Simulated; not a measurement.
# fcc Pd(111) / fcc Ir(111) interface, two mixed layers, 2x2: transmission and 2AR, part 2 of 2

Wanted: 2AR for the fcc Pd(111) / fcc Ir(111) interface, two mixed layers, 2x2. Experiment: current-perpendicular-to-plane resistances of sputtered multilayers at 4.2 K give 2AR = 1.02 ± 0.06 fΩ m² (J. Bass, CPP magnetoresistance of magnetic multilayers: a critical review, arXiv:1511.07387 (2015), Table 10). Those interfaces are textured, rough and intermixed over some layers.

unnamed code; plane-wave DFT, PBE, PAW files; ballistic transport by layer matching (Landauer), zero bias.

So far, transmission per spin nearest the Fermi level: step 2 (transmission: mixed layers, first draw) 2.72.

## Step 4: Transmission: mixed layers, second draw, draw 5

This step: plane-wave DFT, PBE, PAW files; ballistic transport by layer matching (Landauer), zero bias.

System of this step: fcc Pd(111) / fcc Ir(111) interface, two mixed layers, 2x2. The cell holds 72 atoms: 36 Pd and 36 Ir. Its edges and angles: a = 5.465 Å, b = 5.465 Å, c = 40.167 Å, α = 90.0°, β = 90.0°, γ = 120.0°. It derives from Pd and Ir. Regions: Pd, 36 atoms (34 Pd and 2 Ir); Ir, 36 atoms (2 Pd and 34 Ir). The structure's axis is c.

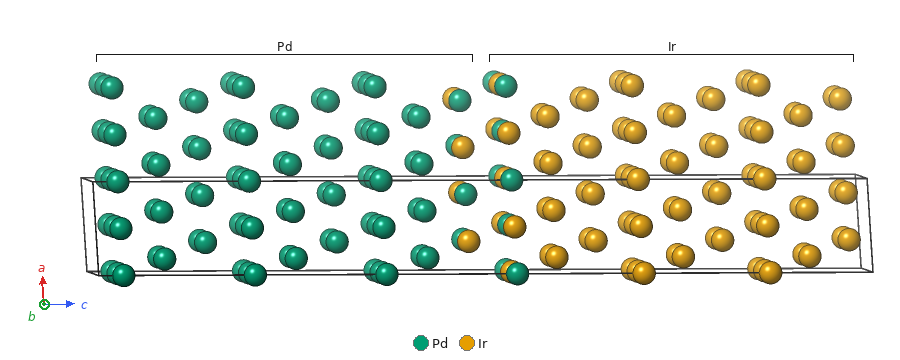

The cell of this step (palladium teal, iridium orange). 2×1×1 cells are drawn. Some periodic images of atoms are drawn too.

Input file input.yaml:

```yaml
crystal:
  lattice:
    - [5.4653697331, 0.0, 0.0]
    - [-2.7326848666, 4.73314903, 0.0]
    - [0.0, 0.0, 40.1672243682]
  atoms:
    - { symbol: Pd, position: [0.0, 0.0, 0.0248959199] }
    - { symbol: Pd, position: [0.0, 0.5, 0.0248959199] }
    - { symbol: Pd, position: [0.5, 0.0, 0.0248959199] }
    - { symbol: Pd, position: [0.5, 0.5, 0.0248959199] }
    - { symbol: Pd, position: [0.1666666667, 0.3333333333, 0.08153814] }
    - { symbol: Pd, position: [0.1666666667, 0.8333333333, 0.08153814] }
    - { symbol: Pd, position: [0.6666666667, 0.3333333333, 0.08153814] }
    - { symbol: Pd, position: [0.6666666667, 0.8333333333, 0.08153814] }
    - { symbol: Pd, position: [0.3333333333, 0.1666666667, 0.1381803601] }
    - { symbol: Pd, position: [0.3333333333, 0.6666666667, 0.1381803601] }
    - { symbol: Pd, position: [0.8333333333, 0.1666666667, 0.1381803601] }
    - { symbol: Pd, position: [0.8333333333, 0.6666666667, 0.1381803601] }
    - { symbol: Pd, position: [0.0, 0.0, 0.1948225802] }
    - { symbol: Pd, position: [0.0, 0.5, 0.1948225802] }
    - { symbol: Pd, position: [0.5, 0.0, 0.1948225802] }
    - { symbol: Pd, position: [0.5, 0.5, 0.1948225802] }
    - { symbol: Pd, position: [0.1666666667, 0.3333333333, 0.2514648003] }
    - { symbol: Pd, position: [0.1666666667, 0.8333333333, 0.2514648003] }
    - { symbol: Pd, position: [0.6666666667, 0.3333333333, 0.2514648003] }
    - { symbol: Pd, position: [0.6666666667, 0.8333333333, 0.2514648003] }
    - { symbol: Pd, position: [0.3333333333, 0.1666666667, 0.3081070204] }
    - { symbol: Pd, position: [0.3333333333, 0.6666666667, 0.3081070204] }
    - { symbol: Pd, position: [0.8333333333, 0.1666666667, 0.3081070204] }
    - { symbol: Pd, position: [0.8333333333, 0.6666666667, 0.3081070204] }
    - { symbol: Pd, position: [0.0, 0.0, 0.3647492405] }
    - { symbol: Pd, position: [0.0, 0.5, 0.3647492405] }
    - { symbol: Pd, position: [0.5, 0.0, 0.3647492405] }
    - { symbol: Pd, position: [0.5, 0.5, 0.3647492405] }
    - { symbol: Pd, position: [0.1666666667, 0.3333333333, 0.4213914607] }
    - { symbol: Pd, position: [0.1666666667, 0.8333333333, 0.4213914607] }
    - { symbol: Pd, position: [0.6666666667, 0.3333333333, 0.4213914607] }
    - { symbol: Pd, position: [0.6666666667, 0.8333333333, 0.4213914607] }
    - { symbol: Pd, position: [0.3333333333, 0.1666666667, 0.4780336808] }
    - { symbol: Ir, position: [0.3333333333, 0.6666666667, 0.4780336808] }
    - { symbol: Ir, position: [0.8333333333, 0.1666666667, 0.4780336808] }
    - { symbol: Pd, position: [0.8333333333, 0.6666666667, 0.4780336808] }
    - { symbol: Pd, position: [0.0, 0.0, 0.5335892363] }
    - { symbol: Ir, position: [0.0, 0.5, 0.5335892363] }
    - { symbol: Ir, position: [0.5, 0.0, 0.5335892363] }
    - { symbol: Pd, position: [0.5, 0.5, 0.5335892363] }
    - { symbol: Ir, position: [0.1666666667, 0.3333333333, 0.5880581273] }
    - { symbol: Ir, position: [0.1666666667, 0.8333333333, 0.5880581273] }
    - { symbol: Ir, position: [0.6666666667, 0.3333333333, 0.5880581273] }
    - { symbol: Ir, position: [0.6666666667, 0.8333333333, 0.5880581273] }
    - { symbol: Ir, position: [0.3333333333, 0.1666666667, 0.6425270183] }
    - { symbol: Ir, position: [0.3333333333, 0.6666666667, 0.6425270183] }
    - { symbol: Ir, position: [0.8333333333, 0.1666666667, 0.6425270183] }
    - { symbol: Ir, position: [0.8333333333, 0.6666666667, 0.6425270183] }
    - { symbol: Ir, position: [0.0, 0.0, 0.6969959093] }
    - { symbol: Ir, position: [0.0, 0.5, 0.6969959093] }
    - { symbol: Ir, position: [0.5, 0.0, 0.6969959093] }
    - { symbol: Ir, position: [0.5, 0.5, 0.6969959093] }
    - { symbol: Ir, position: [0.1666666667, 0.3333333333, 0.7514648003] }
    - { symbol: Ir, position: [0.1666666667, 0.8333333333, 0.7514648003] }
    - { symbol: Ir, position: [0.6666666667, 0.3333333333, 0.7514648003] }
    - { symbol: Ir, position: [0.6666666667, 0.8333333333, 0.7514648003] }
    - { symbol: Ir, position: [0.3333333333, 0.1666666667, 0.8059336913] }
    - { symbol: Ir, position: [0.3333333333, 0.6666666667, 0.8059336913] }
    - { symbol: Ir, position: [0.8333333333, 0.1666666667, 0.8059336913] }
    - { symbol: Ir, position: [0.8333333333, 0.6666666667, 0.8059336913] }
    - { symbol: Ir, position: [0.0, 0.0, 0.8604025823] }
    - { symbol: Ir, position: [0.0, 0.5, 0.8604025823] }
    - { symbol: Ir, position: [0.5, 0.0, 0.8604025823] }
    - { symbol: Ir, position: [0.5, 0.5, 0.8604025823] }
    - { symbol: Ir, position: [0.1666666667, 0.3333333333, 0.9148714733] }
    - { symbol: Ir, position: [0.1666666667, 0.8333333333, 0.9148714733] }
    - { symbol: Ir, position: [0.6666666667, 0.3333333333, 0.9148714733] }
    - { symbol: Ir, position: [0.6666666667, 0.8333333333, 0.9148714733] }
    - { symbol: Ir, position: [0.3333333333, 0.1666666667, 0.9693403643] }
    - { symbol: Ir, position: [0.3333333333, 0.6666666667, 0.9693403643] }
    - { symbol: Ir, position: [0.8333333333, 0.1666666667, 0.9693403643] }
    - { symbol: Ir, position: [0.8333333333, 0.6666666667, 0.9693403643] }
kpoints:
  mp_grid: { grid: [5, 5, 1] }
hamiltonian:
  xc: pbe
scf:
  occupations: { method: fermi_dirac, width: 0.1 }
output:
  transmission:
    leads: [[12, 16], [52, 56]]
    kmesh: [16, 16]
    e_range: [-0.06, 0.06]
    de: 0.04
  write_potential: true
  write_density: true
  volumetric_format: npy
```

Started as:

```console
> dft run input.yaml --threads 4 --pin off --max-ram 15360MiB --backend cpu --events-out ev --progress --plain --runs-dir out
```

Numbers of over 12 decimals in the logs are rounded to 6 here.

Log:

```text
[...]
Crystal: 72 atoms, lattice volume = 1039.062 Å³
Basis set: ecut = 420 eV, 20205 PW (Γ)
Bands: 756, of which v1, the nominal top of the filled ones, is band 630 counted from 1 (629 counted from 0)
Symmetry: 4 space group operations
[...]
k-points: 9 of 25 (time reversal used)
[...]
SCF iter   1: F=—  HF=-680695.896402 eV  |F-HF|=—  |Δ(HF+E_count)|=         —  Δρ=3.42e-2  dr2=1.23e3  ethr=1.77e-3  ⟨swp⟩=5.3  Hψ=23008  notcnv=0  defer=455
[...]
SCF iter  12: F=-680693.305328 eV  HF=-680693.305328 eV  |F-HF|=3.03e-8  |Δ(HF+E_count)|=   2.21e-9  Δρ=2.63e-7  dr2=3.03e-8  ethr=7.94e-12  ⟨swp⟩=7.8  Hψ=18888  notcnv=0
SCF 1 converged in 12 iterations: F = -680693.305328 eV  dr2 = 3.03e-8
[...]
transmission: 310 of 3066 steps passed
transmission: 616 of 3066 steps passed
[...]
transmission: 3066 of 3066 steps passed
SCF converged after 12 iterations
Free energy (F): -680693.305328 eV
[...]
Internal energy: -680690.187641 eV  (E = F + TS)
E sigma→0 (E₀):  -680691.746484 eV
Entropy (-TS):   -3.117687 eV (-43.301 meV/atom)
Fermi energy:    22.833126 eV
[...]
--- Band table (eV; the first three rows and the last of 9) ---
  k-point 0: bands = [... 626 lower, 23.1903, 23.2187, 23.3070, 23.3133, 23.3333, 23.3511, 23.3863, 23.4341, ... 122 higher]
  k-point 1: bands = [... 626 lower, 23.0060, 23.0217, 23.0376, 23.0415, 23.0606, 23.0703, 23.0830, 23.1057, ... 122 higher]
  k-point 2: bands = [... 626 lower, 22.6249, 22.6340, 22.6922, 22.7186, 22.7255, 22.7430, 22.7495, 22.7676, ... 122 higher]
  k-point 8: bands = [... 626 lower, 22.5940, 22.6016, 22.6357, 22.6850, 22.7192, 22.7329, 22.7437, 22.7599, ... 122 higher]
--- Transmission ---
  basis      : 223 plane waves across, 42 finite elements along
  points     : 73, standing for a mesh of 16 x 16
[...]
channels       : 4.960938e0 a spin
[...]
channels       : 6.367188e0 a spin
[...]
junction   : crystal 0 to crystal 1, 9.66 to 29.79 Å
    transmission   : 2.662762e0 a spin
[...]
```

Wall time 20 min (4 threads of Arm Neoverse V2, shared host); peak memory 8.8 GiB.

This step gave:

| Item | Value |
| --- | --- |
| free energy | -680693.3053 eV |
| energy at zero smearing | -680691.7465 eV |
| transmission per spin nearest the Fermi level | 2.663 |
| step of the upper lead's potential | 9.4 meV |

Per spin. Transmission, zone mean against energy, zero at the Fermi level:

```tsv
energy (eV)	transmission, zone mean
-0.0600	2.89
-0.0200	2.66
0.0200	2.55
0.0600	2.46
```

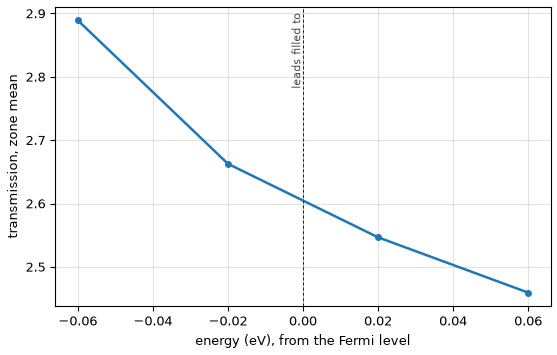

Transmission, zone mean, plotted against energy.

Over the solved energies the transmission per spin lies between 2.46 and 2.89, out of 4.82 channels of the lead on average (up to 5.72).

## Step 5: Resistance: mixed layers, second draw

This step: plane-wave DFT, PBE, PAW files; ballistic transport by layer matching (Landauer), zero bias; specific resistance of one interface, 1/T less the mean of the leads' 1/N.

This step gave:

| Property | Result |
| --- | --- |
| area resistance | 0.6589 fΩ m² |
| T over the leads' mean channel count | 0.4693 |
| twice the interface resistance (2AR, or 2AR* for magnets) | 1.318 fΩ m² |

Twice the interface resistance is 1.32 fΩ m² here, against 1.29 in the first run; 46.9 % of the two leads' mean channel count pass, 47.4 % before.

## Step 6: What came out

- 2AR, mixed layers, first draw: 1.29 fΩ m²
- 2AR, mixed layers, second draw: 1.32 fΩ m²
- twice the interface resistance (2AR, or 2AR* for magnets), measured: 1.02 fΩ m² at 4.2 K (measured, sputtered multilayers; J. Bass, CPP magnetoresistance of magnetic multilayers: a critical review, arXiv:1511.07387 (2015), Table 10)

In words: One interface gives 2AR = 1.29 fΩ m² (mixed layers, first draw). The two draws give 1.3 and 1.3 fΩ m². Against the measured 1.02 fΩ m², mixed layers, first draw gives 1.29, a ratio of 1.3: good agreement. Earlier muffin-tin calculations for two mixed layers gave 1.13 fΩ m² (same review, Table 14). The formula assumes diffuse scattering between interfaces; layers sit on ideal sites at each metal's own atomic volume. Spin-orbit coupling is left out, which matters for Ir.

[Logs are printed without paths, hosts, clocks, repeated set-up lines and the standing remarks that a program may print on its own settings, such as how far it seeks lower states.]

[Hosts, paths, dates, database ids (printed as entryN), source tags and the programs' standing remarks are cut or masked in the printed files.]
